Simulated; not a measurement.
# Angle-resolved view of the (100) face of wurtzite CdS (8-atom slab), part 2 of 3

Aim: the bands that angle-resolved photoemission would see on the (100) face of wurtzite CdS (8-atom slab), and the vacuum level. Spin–orbit coupling is left out of the bands unless a step names it.

DFT, PBEsol, plane-wave PAW, scalar-relativistic; PAW set soft_1.

So far, gap on the k-mesh (eV): step 2 (relaxation) 1.59.

## (3) Bands by layer

The main run: bands along the zone's path, each state's share in the top and middle regions, the DOS and the planar potential.

Input file input.yaml:

```yaml
crystal:
  lattice:
    - [4.15, 0.0, 0.0]
    - [0.0, 6.737, 0.0]
    - [0.0, 0.0, 17.7920072343]
  atoms:
    - { symbol: Cd, position: [0.5, 0.4618589976, 0.5978128969] }
    - { symbol: S, position: [0.5, 0.1263070272, 0.6454713854] }
    - { symbol: Cd, position: [1.0, 0.021712786, 0.5787335256] }
    - { symbol: S, position: [1.0, 0.6401211892, 0.5608835913] }
    - { symbol: Cd, position: [1.0, 0.521712786, 0.4212664744] }
    - { symbol: S, position: [1.0, 0.1401211892, 0.4391164087] }
    - { symbol: Cd, position: [0.5, -0.0381410024, 0.4021871031] }
    - { symbol: S, position: [0.5, 0.6263070272, 0.3545286146] }
kpoints:
  mp_grid: { grid: [6, 4, 1] }
scf:
  occupations: { method: fermi_dirac, width: 0.02 }
  n_extra_bands: 14
hamiltonian:
  xc: pbesol
  pseudopotentials: { kind: paw, paw: { folder: soft_1 }, xc_functional: pbe }
output:
  forces: true
  write_potential: true
  volumetric_format: []
  dos:
    projected: true
    de: 0.05
    e_range: [-30, 12]
    method: { smearing: { sigma: 0.12, scheme: gaussian } }
  eigenstates:
    kpoints:
      - [0.5, 0.0, 0.0]
      - [0.46428571, 0.0, 0.0]
      - [0.42857143, 0.0, 0.0]
      - [0.39285714, 0.0, 0.0]
      - [0.35714286, 0.0, 0.0]
      - [0.32142857, 0.0, 0.0]
      # [... 40 more points ...]
      - [0.5, 0.1, 0.0]
      - [0.5, 0.05, 0.0]
    e_range: [-8.0, 6.0]
    unfold:
      supercell_matrix: [[1, 0, 0], [0, 1, 0], [0, 0, 1]]
      layers: { axis: 3, edges: [0.166653, 0.433421, 0.566579, 0.578893, 0.87029] }
```

Command:

```sh
> dft run input.yaml --threads 4 --pin off --max-ram 11264MiB --backend cpu --events-out ev --progress --plain --runs-dir out
```

Numbers of over 12 decimals in the logs are rounded to 6 here.

The program printed:

```text
[...]
Crystal: 8 atoms, lattice volume = 497.439 Å³
Basis set: ecut = 420 eV, 9669 PW (Γ), exchange–correlation on 60×96×240 points (8 copies of the dense FFT grid, shifted against one another)
Bands: 66, of which v1, the nominal top of the filled ones, is band 52 counted from 1 (51 counted from 0)
Symmetry: 4 space group operations
[...]
k-points: 12 of 24 (time reversal used)
[...]
SCF iter   1: F=—  HF=-36282.347873 eV  |F-HF|=—  |Δ(HF+E_count)|=         —  Δρ=2.65e-2  dr2=7.99e0  ethr=3.10e-3  ⟨swp⟩=9.2  Hψ=3825  notcnv=0  defer=14
[...]
SCF iter   9: F=-36279.851195 eV  HF=-36279.851195 eV  |F-HF|=2.34e-9  |Δ(HF+E_count)|=   4.43e-7  Δρ=2.36e-6  dr2=3.28e-8  ethr=9.62e-11  ⟨swp⟩=24.9  Hψ=7514  notcnv=0
SCF 1 converged in 9 iterations: F = -36279.851195 eV  dr2 = 3.28e-8
[...]
NSCF: frozen V_eff on 48 k-points
[...]
SCF converged after 9 iterations
Free energy (F): -36279.851195 eV
[...]
Internal energy: -36279.851195 eV  (E = F + TS)
E sigma→0 (E₀):  -36279.851195 eV
Fermi energy:    -0.032854 eV
[...]
--- Forces (eV/Å), atoms counted from 1 ---
  atom   1  Cd     0.00000000    -0.02406356    -0.00757868
  atom   2  S      0.00000000     0.02487869    -0.02764609
  atom   3  Cd    -0.00000000    -0.02688855     0.01653997
  atom   4  S      0.00000000     0.02610195    -0.00073700
  atom   5  Cd    -0.00000000    -0.02688855    -0.01653997
  atom   6  S      0.00000000     0.02610195     0.00073700
  atom   7  Cd     0.00000000    -0.02406356     0.00757868
  atom   8  S      0.00000000     0.02487869     0.02764609
  max |Σ_I F_I| component: 5.71e-5 eV/Å
--- Band table (eV; the first three rows and the last of 12) ---
  k-point 0: bands = [... 48 lower, -1.4608, -1.2153, -1.1726, -0.8294, 0.7637, 1.8858, 2.6289, 2.7545, ... 10 higher]
  k-point 1: bands = [... 48 lower, -1.3716, -1.3611, -1.1992, -0.9868, 1.2863, 1.8942, 2.5984, 2.6926, ... 10 higher]
  k-point 2: bands = [... 48 lower, -1.3193, -1.3193, -1.3127, -1.3127, 1.9458, 1.9458, 2.4687, 2.4687, ... 10 higher]
  k-point 11: bands = [... 48 lower, -2.1997, -2.1997, -1.8790, -1.8790, 2.6013, 2.6013, 3.0609, 3.0609, ... 10 higher]
```

Elapsed: 91 s, on 4 threads of Intel Xeon at 2.50GHz (Skylake/Cascade Lake), shared host; peak memory 1.6 GiB.

Numbers from this step:

- Fermi energy: -0.03285 eV
- zero of energy: valence-band maximum
- share of occupied states in no projected shell: 0.0115 of the occupied states in the window
- ionisation potential, upper face: 5.949 eV
- upper vacuum level less the lowest empty level (Kohn–Sham affinity): 4.356 eV
- ionisation potential, lower face: 5.949 eV

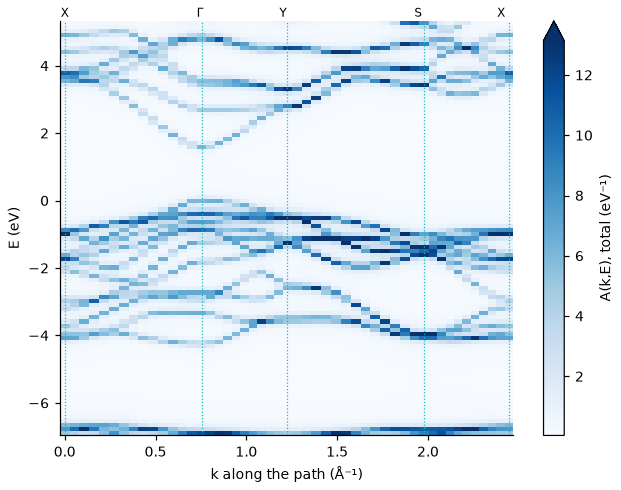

A(k,E), total over k along the path and E. Zero: valence-band maximum.

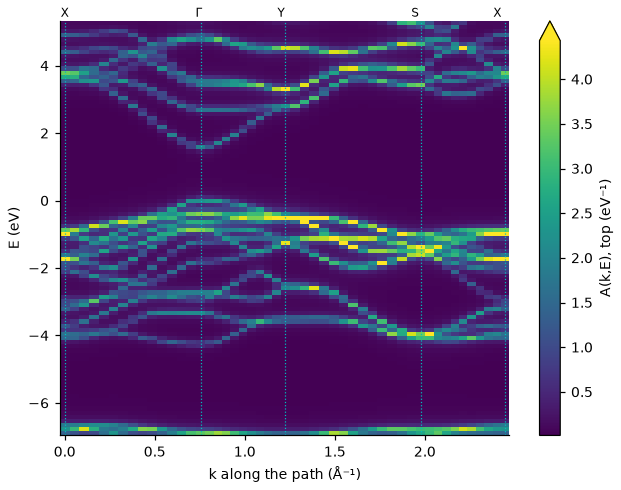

A(k,E), top over k along the path and E. Zero: valence-band maximum.

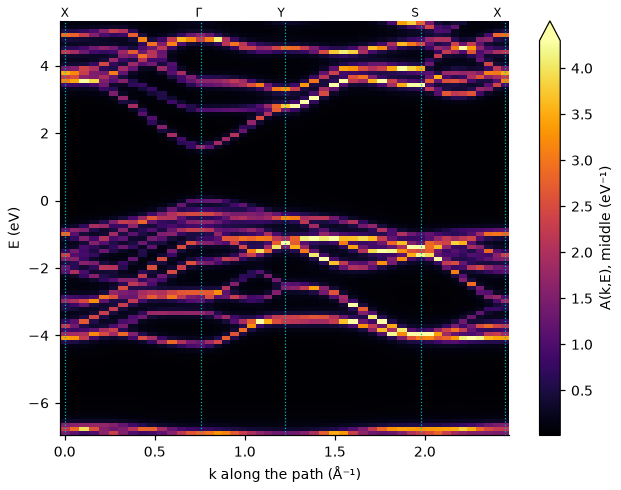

A(k,E), middle over k along the path and E. Zero: valence-band maximum.

Peaks of A(k,E) at the labelled points: for each region the eleven nearest the zero at most, each over 6 % of that point's highest, and the highest may be left out; weight and spread sum the levels within three half widths or 0.3 eV, so near peaks share levels. Peaks of the spectral function, the first 40 of 116 rows:

```csv
point,weight on,E (eV),A (1/eV),weight near the peak,rms spread of levels (eV)
X,total,-3.68,6.725,2,0.122
X,total,-3.16,6.793,2,0.119
X,total,-2.92,6.756,2,0.119
X,total,-2.04,6.895,2,0.139
X,total,-1.74,12.17,3,0.078
X,total,-1.58,7.616,3,0.078
X,total,-0.98,13.52,3,0.056
X,total,-0.88,8.461,3,0.056
X,total,3.52,7.25,3,0.115
X,total,3.68,8.34,4,0.125
X,total,3.82,11.88,4,0.125
X,top,-3.68,1.521,0.538,0.12
X,top,-3.16,2.674,0.605,0.112
X,top,-2.92,1.418,0.605,0.112
X,top,-2.04,1.858,0.707,0.134
X,top,-1.74,5.011,1.065,0.067
X,top,-1.6,1.874,1.065,0.067
X,top,-0.98,4.911,1.137,0.058
X,top,-0.88,3.369,1.137,0.058
X,top,3.52,1.456,0.909,0.103
X,top,3.68,2.882,1.142,0.109
X,top,3.82,3.595,1.142,0.109
X,middle,-3.92,2.308,1.231,0.175
X,middle,-3.68,2.873,0.732,0.12
X,middle,-3.16,1.027,0.613,0.098
X,middle,-2.92,3.141,0.613,0.098
X,middle,-2.04,2.739,0.489,0.099
X,middle,-1.74,1.558,0.65,0.074
X,middle,-1.58,2.986,0.65,0.074
X,middle,-0.98,3.041,0.566,0.045
X,middle,3.52,3.812,1.07,0.118
X,middle,3.68,2.404,1.537,0.14
X,middle,3.84,4.291,0.977,0.065
Γ,total,-3.34,6.419,1,0
Γ,total,-2.9,6.868,2,0.092
Γ,total,-2.72,6.878,2,0.092
Γ,total,-1.82,6.521,1,0
Γ,total,-1.2,6.659,1,0
Γ,total,-0.84,11.05,3,0.106
Γ,total,-0.62,7.393,5,0.219
```

The DOS has structure finer than the step of the table below, so its rows give means over 2 eV, whole bins alone (the curve runs from -14.1 to 6.47 eV). Peaks (eV: height): total -11.5: 15.7, -7.6: 61.1, -7.2: 39.9, -1.1: 13.5; Cd 4d -7.6: 58.6, -7.2: 38.7; S 3p -3.8: 5.30, -1.5: 6.94, -1.1: 12.0, -0.5: 9.41; S 3s -12.0: 9.03, -11.5: 12.9; Cd 5s -3.8: 2.61, -3.5: 1.86, 3.4: 3.50, 4.6: 2.88.

* holds the states left over by the projection beside any projected weight of its own. Table of DOS by E, zero at the valence-band maximum; means over each step; values in states/eV/cell:

```csv
E (eV),total,Cd 4d,S 3p,S 3s,Cd 5s,Cd 5p*
-12,4.00,0.361,0.0214,3.26,0.340,0.0127
-10,0,0,0,0,0,0
-8,17.4,16.6,0.550,0.107,0.0767,0.0220
-6,2.61,2.35,0.0403,0.186,0.0295,0.00644
-4,2.99,0.152,1.84,0.103,0.843,0.0463
-2,5.93,0.287,4.97,0.101,0.314,0.253
0,3.09,0.162,2.79,0.00982,0.0226,0.102
2,0.592,0.00471,0.165,0.0681,0.294,0.0596
4,5.36,0.0207,1.03,0.136,1.68,2.49
```

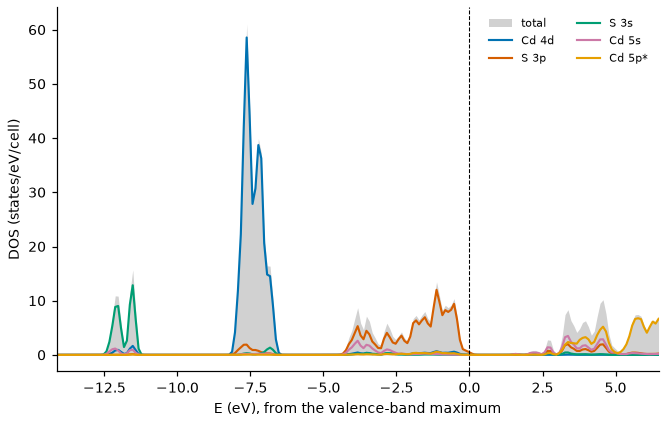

DOS against E.

Sums over each group's atoms; a table of it gives point samples, which can step over narrow peaks. DOS of the group against E, zero at the valence-band maximum; 7 of 16 lines; values in states/eV:

```csv
E (eV),layer 2: Cd 4d,layer 3: Cd 4d,layer 1: Cd 4d,other layers: Cd 4d,layer 2: S 3p,layer 3: S 3p,layer 1: S 3p
-14,0,0,0,0,0,0,0
-12,0.118,0.118,0.218,0.218,0.00540,0.00540,0.00193
-10,0,0,0,0,0,0,0
-8,0.489,0.489,3.57,3.57,0.216,0.216,0.0672
-6,0,0,0,0,0,0,0
-4,0.0610,0.0610,0.0678,0.0678,1.18,1.18,0.460
-2,0.0519,0.0519,0.0492,0.0492,1.17,1.17,0.870
0,0.0138,0.0138,0.00836,0.00836,0.0676,0.0676,0.168
2,4.9e-4,4.9e-4,0.00112,0.00112,0.0141,0.0141,0.0406
4,0.00470,0.00470,0.00389,0.00389,0.186,0.186,0.272
6,0.00173,0.00173,0.00212,0.00212,0.0529,0.0529,0.0559
```

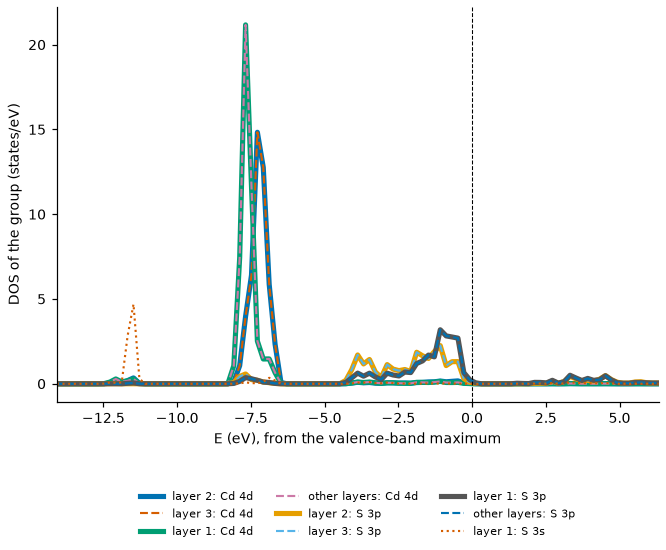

DOS of the group against E.

This run's widths, added to any smearing of the DOS itself: Gaussian 0.2 eV, Lorentzian 0.1 eV plus 0.05 an eV of depth. The intensity by binding energy, zero at the valence-band maximum; values in % of the maximum within 13 eV:

```csv
binding energy (eV),21.2 eV,40.8 eV,1486.7 eV,5414.7 eV
0,10.6,0.569,0.782,0.776
2,47.5,1.73,2.86,3.39
4,29.6,2.12,3.58,7.81
6,6.27,6.27,6.43,6.72
8,44.2,46.4,46.1,46.2
10,1.64,1.87,2.19,3.10
12,-,3.82,8.89,23.6
14,-,0.391,0.614,1.26
```

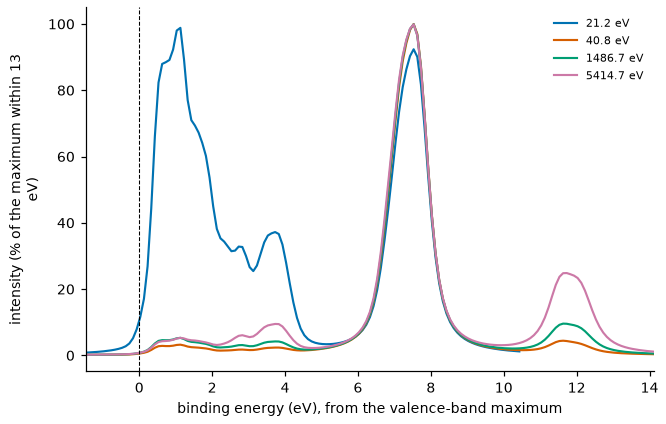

Intensity against binding energy.

Maxima picked by a test of local sharpness, so broad peaks and shoulders can be missing; peaks within 0.45 eV of a curve's cut are left out. Valence peaks, by row:

```csv
photon energy (eV),binding energy (eV),height (% of the maximum within 13 eV),main shell,its share (%)
21.2,7.553,92.48,Cd 4d,88.97
21.2,3.753,37.29,S 3p,95.51
21.2,2.753,33.1,S 3p,96.19
21.2,1.103,100,S 3p,97.61
40.8,11.6,4.446,Cd 4d,51.29
40.8,7.503,100,Cd 4d,99.75
1487,11.65,9.624,S 3s,73.88
1487,7.503,100,Cd 4d,99.16
1487,3.753,4.237,Cd 4d,41.98
1487,1.103,5.335,S 3p,55.51
5415,11.65,24.92,S 3s,85.33
5415,7.503,100,Cd 4d,97.91
5415,3.753,9.542,Cd 5s,62.52
5415,2.803,6.12,Cd 5s,47.37
5415,1.153,5.319,Cd 4d,38.31
```

From the valence-band maximum. Table of planar mean, electrostatic potential by z:

```csv
z (Å),"planar mean, electrostatic potential (eV)"
0,5.95
2,5.95
4,5.93
6,0.912
8,-3.72
10,-5.38
12,2.33
14,5.94
16,5.95
```

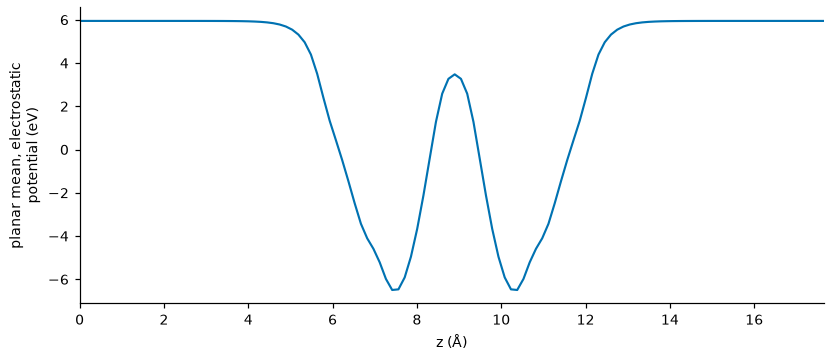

Planar mean, electrostatic potential against z.

The intensity has structure finer than the step of the table below, so its rows give means over 2 eV, whole bins alone (the curve runs from -14.1 to 1.47 eV). Peaks (eV: height): S K-beta -1.1: 99.9; S K-beta, E along x -1.4: 86.9; S K-beta, E along y -1.2: 99.0; S K-beta, E along z -0.8: 129; S L2,3 -11.8: 99.8.

Shapes are the site's partial DOS without matrix elements, which overweights lines from ligand s bands. Intensity against emission energy less the core level's binding energy, zero at the valence-band maximum; means over each step; values in % of the unpolarised maximum:

```csv
emission energy less the core level's binding energy (eV),S K-beta,"S K-beta, E along x","S K-beta, E along y","S K-beta, E along z","S L2,3"
-12,0.740,0.604,0.712,0.903,69.4
-10,1.32,1.48,1.37,1.10,11.8
-8,7.13,8.56,7.91,4.91,5.36
-6,5.73,6.55,6.14,4.52,4.68
-4,30.1,35.4,32.6,22.3,3.38
-2,71.7,70.3,73.8,70.9,2.96
0,45.8,36.3,37.6,63.5,0.542
```

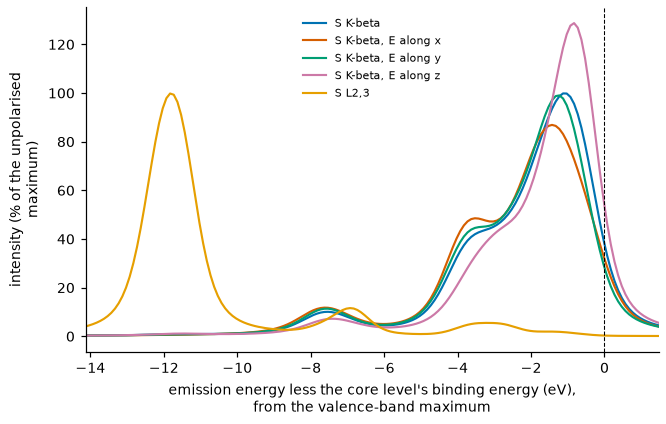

Intensity against emission energy less the core level's binding energy.

(Part 2 of 3 ends here.)

[Logs are printed without paths, hosts, clocks, repeated set-up lines and the standing remarks that a program may print on its own settings, such as how far it seeks lower states.]

[Hosts, paths, dates, database ids (printed as entryN), source tags and the programs' standing remarks are cut or masked in the printed files.]

[Maps of the electrostatic potential energy from the program leave out the sawtooth potential of an applied field or a dipole correction, so their vacuum need not be flat; work functions include it.]
